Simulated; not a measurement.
# Magnetic order in a calculation of GdFe₂Si₂

GdFe₂Si₂ in the tetragonal space group I4/mmm. Collinear spins, LDA+U. Red arrows stand for moments up, blue ones for moments down; the arrows' direction in space is only a way to draw them. Other atoms are drawn small. Thin lines mark a cell that repeats in the calculation.

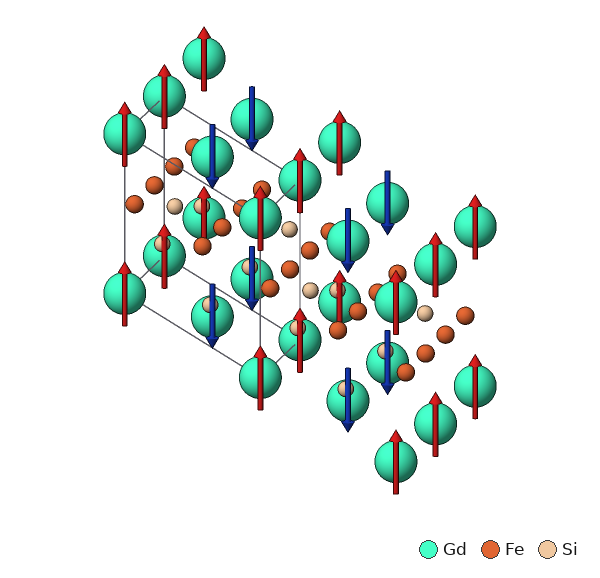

The Gd atoms carry 7.05 μB each, as the program attributes them to the atoms. Counted once each, as many moments point up as down, so the order is antiferromagnetic; the picture shows some atoms more than once. Seen from any one Gd atom, all four Gd at 3.90 Å are antiparallel; all four Gd at 5.52 Å are parallel; of the 8 Gd at 5.67 Å, 4 are parallel and 4 antiparallel. One run doesn't tell whether another order has a lower energy.

Measured cost: 2.5 min on 4 threads of Arm Neoverse V1, shared host (SCF, LDA+U, spin-polarised, GdFe2Si2, 10 atoms, k-mesh 12×12×6, cutoff 420 eV).
